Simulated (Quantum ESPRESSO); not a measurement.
**Li2O (Fm-3m): zone-centre phonons**

Which modes does Li2O (Fm-3m) have at the zone centre?

Main program and level: Quantum ESPRESSO 7.5; DFT LDA, scalar-relativistic, plane waves, GBRV ultrasoft pseudopotentials.

**Measured values to reproduce.**

“Metastable Cation-Disordered Niobium Tungsten Oxides as Li-ion Battery Anode Materials” (2023, arxiv:2306.08735) reports for Li2O, antifluorite, by Raman spectroscopy (reference compound, spectrum in the supplementary information): Raman mode (T2g) about 520 cm⁻¹ [reference compound quoted in passing for comparison; spectrum shown only in the …].

### Step 1. Starting point

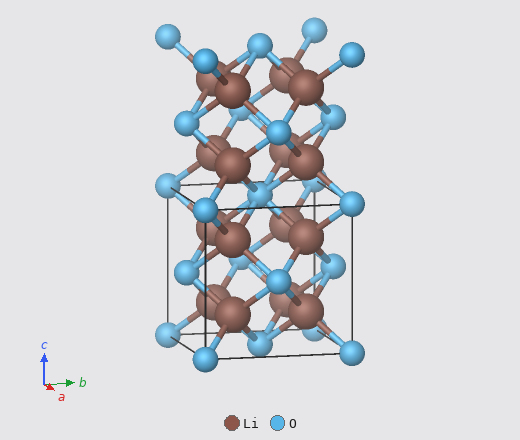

The cell as given, slightly off an axis (lithium brown, oxygen blue). 1×1×2 cells are drawn. This picture shows the conventional cell, with its axes. Some periodic images of atoms are drawn too.

As a file:

```cif
data_structure
_symmetry_space_group_name_H-M 'Fm-3m'
_symmetry_Int_Tables_number 225
_cell_length_a 4.6100
_cell_length_b 4.6100
_cell_length_c 4.6100
_cell_angle_alpha 90.000
_cell_angle_beta 90.000
_cell_angle_gamma 90.000
_cell_volume 97.97
loop_
_atom_site_label
_atom_site_type_symbol
_atom_site_symmetry_multiplicity
_atom_site_Wyckoff_symbol
_atom_site_fract_x
_atom_site_fract_y
_atom_site_fract_z
_atom_site_occupancy
Li1 Li 8 c 0.75000 0.25000 0.75000 1
O1 O 4 a 0.00000 0.00000 0.00000 1
```

### Step 2. A probe with smearing

Before anything dear is run, a loose run with smearing shows whether this is a metal and how far the cell is from rest.

Contents of probe.in:

```
&control
   calculation = 'scf'
   prefix = 'x'
   outdir = './tmp'
   pseudo_dir = './pseudo'
   tprnfor = .true.
   tstress = .true.
   verbosity = 'high'
/
&system
   ibrav = 2
   celldm(1) = 8.71163743
   nat = 3
   ntyp = 2
   ecutwfc = 55.0
   ecutrho = 440.0
   occupations = 'smearing'
   smearing = 'gaussian'
   degauss = 0.01
/
&electrons
   conv_thr = 1.0d-07
   mixing_beta = 0.7
   electron_maxstep = 100
/
ATOMIC_SPECIES
 Li      6.9400  Li.upf
 O      15.9990  O.upf
ATOMIC_POSITIONS crystal
 Li     0.750000000   0.750000000   0.750000000
 Li     0.250000000   0.250000000   0.250000000
 O      0.000000000   0.000000000   0.000000000
K_POINTS automatic
 6 6 6 0 0 0
```

Started as:

```
> OMP_NUM_THREADS=1 mpirun -n 4 pw.x -nk 4 -in probe.in > probe.out
```

The program printed:

```text
[banners, grids, parts of the stress and lines that vanish by symmetry left out]
Program PWSCF v.7.5
     bravais-lattice index     =            2
     lattice parameter (alat)  =       8.7116  a.u.
[...]
kinetic-energy cutoff     =      55.0000  Ry
     charge density cutoff     =     440.0000  Ry
     scf convergence threshold =      1.0E-07
[...]
Exchange-correlation= SLA  PZ   NOGX NOGC
                           (   1   1   0   0   0   0   0)
[...]
48 Sym. Ops., with inversion, found
[...]
(     0          1          0      )
                  (     0          0          1      )
[...]
(  0.0000000  1.0000000  0.0000000 )
                  (  0.0000000  0.0000000  1.0000000 )
[...]
(     1          0         -1      )
                  (     0          0         -1      )
[...]
(     0          1         -1      )
                  (     0          1          0      )
[...]
( -1.0000000  0.0000000  0.0000000 )
                  (  0.0000000  1.0000000  0.0000000 )
[...]
number of k points=    16  Gaussian smearing, width (Ry)=  0.0100
[...]
End of self-consistent calculation
[...]
the Fermi energy is     3.6500 ev
!    total energy              =     -61.16309863 Ry
[...]
convergence has been achieved in   6 iterations
[...]
atom    1 type  1   force =     0.00000000    0.00000000   -0.00000000
     atom    2 type  1   force =     0.00000000    0.00000000    0.00000000
     atom    3 type  2   force =     0.00000000    0.00000000    0.00000000
[...]
Total force =     0.000000     Total SCF correction =     0.000000
[...]
total   stress  (Ry/bohr**3)                   (kbar)     P=      -61.08
[...]
XML data file, charge density, pseudopotentials, collected wavefunctions

   JOB DONE.
```

Elapsed: 2.2 s, on 4 MPI ranks of Intel Xeon at 2.60GHz (Ice Lake), shared host; 7.9 s of CPU time.

This step gave:

```yaml
volume_per_atom: 8.164 Å³
pressure: -6.108 GPa
gap_on_the_k_mesh: 4.827 eV
```

A gap of 4.8 eV opens on this mesh, so the crystal is taken as an insulator; the start stands at -6.1 GPa.

### Step 3. Relaxing the cell and atoms

The relaxation runs at a cutoff a fifth above that of the response, since stress converges more slowly with the basis than frequencies do. Forces and stress are brought to rest with tight thresholds.

Contents of relax.in:

```
&control
   calculation = 'vc-relax'
   prefix = 'x'
   outdir = './tmp'
   pseudo_dir = './pseudo'
   tprnfor = .true.
   tstress = .true.
   forc_conv_thr = 2.0d-05
   etot_conv_thr = 1.0d-07
   nstep = 40
/
&system
   ibrav = 2
   celldm(1) = 8.71163743
   nat = 3
   ntyp = 2
   ecutwfc = 66
   ecutrho = 528.0
   occupations = 'fixed'
   nbnd = 8
/
&electrons
   conv_thr = 1.0d-11
   mixing_beta = 0.7
   electron_maxstep = 100
/
&ions
/
&cell
   press_conv_thr = 0.2
/
ATOMIC_SPECIES
 Li      6.9400  Li.upf
 O      15.9990  O.upf
ATOMIC_POSITIONS crystal
 Li     0.750000000   0.750000000   0.750000000
 Li     0.250000000   0.250000000   0.250000000
 O      0.000000000   0.000000000   0.000000000
K_POINTS automatic
 8 8 8 0 0 0
```

Started as:

```
> OMP_NUM_THREADS=1 mpirun -n 4 pw.x -nk 4 -in relax.in > relax.out
```

The program printed:

```text
[banners, grids, parts of the stress and lines that vanish by symmetry left out]
[banner, memory and clock lines left out]
Program PWSCF v.7.5

[...]
kinetic-energy cutoff     =      66.0000  Ry
     charge density cutoff     =     528.0000  Ry
     scf convergence threshold =      1.0E-11
[...]
energy convergence thresh.=      1.0E-07
     force convergence thresh. =      2.0E-05
     press convergence thresh. =      2.0E-01
     Exchange-correlation= SLA  PZ   NOGX NOGC
                           (   1   1   0   0   0   0   0)
[...]
48 Sym. Ops., with inversion, found
[...]
number of k points=    29
[...]
End of self-consistent calculation
[...]
highest occupied, lowest unoccupied level (ev):     2.4533    7.2811
!    total energy              =     -61.16328548 Ry
[...]
convergence has been achieved in  12 iterations
[...]
atom    1 type  1   force =    -0.00000000   -0.00000000    0.00000000
     atom    2 type  1   force =     0.00000000    0.00000000    0.00000000
     atom    3 type  2   force =     0.00000000    0.00000000   -0.00000000
     Total force =     0.000000     Total SCF correction =     0.000000
[...]
total   stress  (Ry/bohr**3)                   (kbar)     P=      -59.20
[...]
number of bfgs steps    =   0
[...]
CELL_PARAMETERS (alat=  8.71163743)
[...]
ATOMIC_POSITIONS (crystal)
Li               0.7500000000        0.7500000000        0.7500000000
Li               0.2500000000        0.2500000000        0.2500000000
O               -0.0000000000       -0.0000000000        0.0000000000
[...]
New effective cutoffs (rho, wfc):  537.18   67.35
[...]
End of self-consistent calculation
[...]
highest occupied, lowest unoccupied level (ev):     2.6610    7.5435
!    total energy              =     -61.16489986 Ry
[...]
convergence has been achieved in   8 iterations
[...]
atom    1 type  1   force =    -0.00000000   -0.00000000   -0.00000000
     atom    2 type  1   force =    -0.00000000   -0.00000000    0.00000000
     atom    3 type  2   force =     0.00000000    0.00000000   -0.00000000
     Total force =     0.000000     Total SCF correction =     0.000000
[...]
total   stress  (Ry/bohr**3)                   (kbar)     P=      -36.62
[...]
number of bfgs steps    =   1
[...]
CELL_PARAMETERS (alat=  8.71163743)
[...]
ATOMIC_POSITIONS (crystal)
Li               0.7500000000        0.7500000000        0.7500000000
[...]
New effective cutoffs (rho, wfc):  553.95   69.45
[...]
End of self-consistent calculation
[...]
highest occupied, lowest unoccupied level (ev):     2.9909    7.9551
!    total energy              =     -61.16574329 Ry
[...]
convergence has been achieved in   7 iterations
[...]
atom    1 type  1   force =     0.00000000    0.00000000   -0.00000000
     atom    2 type  1   force =    -0.00000000   -0.00000000    0.00000000
     atom    3 type  2   force =     0.00000000    0.00000000    0.00000000
     Total force =     0.000000     Total SCF correction =     0.000000
[...]
total   stress  (Ry/bohr**3)                   (kbar)     P=        3.49
[...]
number of bfgs steps    =   2
[...]
CELL_PARAMETERS (alat=  8.71163743)
[...]
ATOMIC_POSITIONS (crystal)
[...]
New effective cutoffs (rho, wfc):  552.50   69.27
[...]
End of self-consistent calculation
[...]
highest occupied, lowest unoccupied level (ev):     2.9621    7.9194
!    total energy              =     -61.16574998 Ry
[...]
convergence has been achieved in   7 iterations
[...]
atom    1 type  1   force =    -0.00000000   -0.00000000   -0.00000000
     atom    2 type  1   force =    -0.00000000   -0.00000000   -0.00000000
     atom    3 type  2   force =     0.00000000    0.00000000    0.00000000
     Total force =     0.000000     Total SCF correction =     0.000000
[...]
total   stress  (Ry/bohr**3)                   (kbar)     P=       -0.22
[...]
number of bfgs steps    =   3
[...]
CELL_PARAMETERS (alat=  8.71163743)
[...]
ATOMIC_POSITIONS (crystal)
[...]
New effective cutoffs (rho, wfc):  552.58   69.28
[...]
End of self-consistent calculation
[...]
highest occupied, lowest unoccupied level (ev):     2.9638    7.9215
!    total energy              =     -61.16575001 Ry
[...]
convergence has been achieved in   6 iterations
[...]
atom    1 type  1   force =     0.00000000    0.00000000    0.00000000
     atom    2 type  1   force =    -0.00000000   -0.00000000   -0.00000000
     atom    3 type  2   force =     0.00000000    0.00000000    0.00000000
     Total force =     0.000000     Total SCF correction =     0.000000
[...]
total   stress  (Ry/bohr**3)                   (kbar)     P=       -0.00
[...]
bfgs converged in   5 scf cycles and   4 bfgs steps
[...]
End of BFGS Geometry Optimization
     Final enthalpy           =     -61.1657500065 Ry
     File ./tmp/x.bfgs deleted, as requested
[...]
CELL_PARAMETERS (alat=  8.71163743)
[...]
ATOMIC_POSITIONS (crystal)
[...]
Li               0.2500000000        0.2500000000        0.2500000000
O               -0.0000000000        0.0000000000        0.0000000000
[...]
Final scf calculation at the relaxed structure.
[...]
kinetic-energy cutoff     =      66.0000  Ry
     charge density cutoff     =     528.0000  Ry
     scf convergence threshold =      1.0E-13
[...]
press convergence thresh. =      2.0E-01
     Exchange-correlation= SLA  PZ   NOGX NOGC
                           (   1   1   0   0   0   0   0)
[...]
48 Sym. Ops., with inversion, found
[...]
number of k points=    29
[...]
c_bands:  1 eigenvalues not converged
[...]
End of self-consistent calculation
[...]
highest occupied, lowest unoccupied level (ev):     2.9638    7.9215
!    total energy              =     -61.16574105 Ry
[...]
convergence has been achieved in  14 iterations
[...]
atom    1 type  1   force =    -0.00000000    0.00000000   -0.00000000
     atom    2 type  1   force =    -0.00000000   -0.00000000    0.00000000
     atom    3 type  2   force =    -0.00000000    0.00000000   -0.00000000
     Total force =     0.000000     Total SCF correction =     0.000000
[...]
total   stress  (Ry/bohr**3)                   (kbar)     P=        0.06
[...]
XML data file, charge density, pseudopotentials, collected wavefunctions
```

Wall time 11 s (4 MPI ranks); 42 s of CPU time.

Relaxation path:

```
step  energy less that of the first step (eV)  largest force (eV/Å)  pressure (GPa)  volume (Å³)
   1                                   0.0000                0.0000           -5.92        24.49
   2                                  -0.0220                0.0000           -3.66        23.76
   3                                  -0.0334                0.0000            0.35        22.69
   4                                  -0.0335                0.0000           -0.02        22.78
   5                                  -0.0335                0.0000            0.00        22.78
   6                                  -0.0334                0.0000            0.01        22.78
```

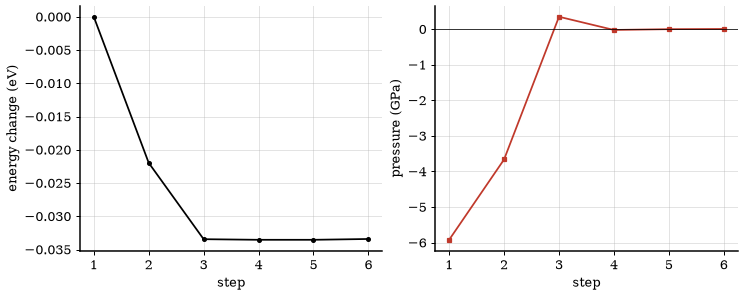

Energy and pressure along the relaxation.

```
conventional cell, symmetrised  before  after  change
                         a (Å)   4.610  4.500  -2.4 %
                         b (Å)   4.610  4.500  -2.4 %
                         c (Å)   4.610  4.500  -2.4 %
              volume (Å³/atom)    8.16   7.59  -7.0 %
```

Final coordinates:

```
Li O
1.0
    -2.24980    0.00000    2.24980
     0.00000    2.24980    2.24980
    -2.24980    2.24980    0.00000
Li O
2 1
Cartesian
  -3.3747 3.3747 3.3747
  -1.1249 1.1249 1.1249
  0.0000 0.0000 0.0000
```

The last row of the table of steps is pw.x's closing run on a basis chosen anew for the final cell, so its energy can jump.

Read from the output:

* volume per atom: 7.592 Å³
* pressure: 0.006000 GPa
* gap on the k-mesh: 4.958 eV

The volume changes by -7.0 % from the cell with which this run began.

### Step 4. Ground state

Perturbation theory inherits every error of the wavefunctions, so the threshold is set near the limit of the arithmetic. With a gap, occupations are fixed, which also allows the response to an electric field.

Contents of scf.in:

```
&control
   calculation = 'scf'
   prefix = 'x'
   outdir = './tmp'
   pseudo_dir = './pseudo'
   tprnfor = .true.
   tstress = .true.
/
&system
   ibrav = 2
   celldm(1) = 8.50299272
   nat = 3
   ntyp = 2
   ecutwfc = 55.0
   ecutrho = 440.0
   occupations = 'fixed'
   nbnd = 8
/
&electrons
   conv_thr = 1.0d-12
   mixing_beta = 0.7
   electron_maxstep = 100
/
ATOMIC_SPECIES
 Li      6.9400  Li.upf
 O      15.9990  O.upf
ATOMIC_POSITIONS crystal
 Li     0.750000000   0.750000000   0.750000000
 Li     0.250000000   0.250000000   0.250000000
 O      0.000000000   0.000000000   0.000000000
K_POINTS automatic
 8 8 8 0 0 0
```

Started as:

```
> OMP_NUM_THREADS=1 mpirun -n 4 pw.x -nk 4 -in scf.in > scf.out
```

The program printed:

```text
[banners, grids, parts of the stress and lines that vanish by symmetry left out]
[banner, memory and clock lines left out]
Program PWSCF v.7.5

[...]
kinetic-energy cutoff     =      55.0000  Ry
     charge density cutoff     =     440.0000  Ry
     scf convergence threshold =      1.0E-12
[...]
Exchange-correlation= SLA  PZ   NOGX NOGC
                           (   1   1   0   0   0   0   0)
[...]
48 Sym. Ops., with inversion, found
[...]
number of k points=    29
[...]
End of self-consistent calculation
[...]
highest occupied, lowest unoccupied level (ev):     2.9639    7.9216
!    total energy              =     -61.16555747 Ry
[...]
convergence has been achieved in  12 iterations
[...]
atom    1 type  1   force =    -0.00000000   -0.00000000    0.00000000
     atom    2 type  1   force =    -0.00000000    0.00000000   -0.00000000
     atom    3 type  2   force =    -0.00000000   -0.00000000    0.00000000
     Total force =     0.000000     Total SCF correction =     0.000000
[...]
total   stress  (Ry/bohr**3)                   (kbar)     P=       -1.32
[...]
XML data file, charge density, pseudopotentials, collected wavefunctions
```

The job ended after 3.2 s (4 MPI ranks).

This step gave:

```yaml
pressure: -0.132 GPa
```

The cell stands at -0.13 GPa, close enough for phonons.

(Continued in part 2 of 4.)

[Host names and launcher messages were left out of these logs when they were recorded.]

[Logs are printed without paths, hosts, clocks, repeated set-up lines and the standing remarks that a program may print on its own settings, such as how far it seeks lower states.]

[Hosts, paths, dates, database ids (printed as entryN), source tags and the programs' standing remarks are cut or masked in the printed files.]
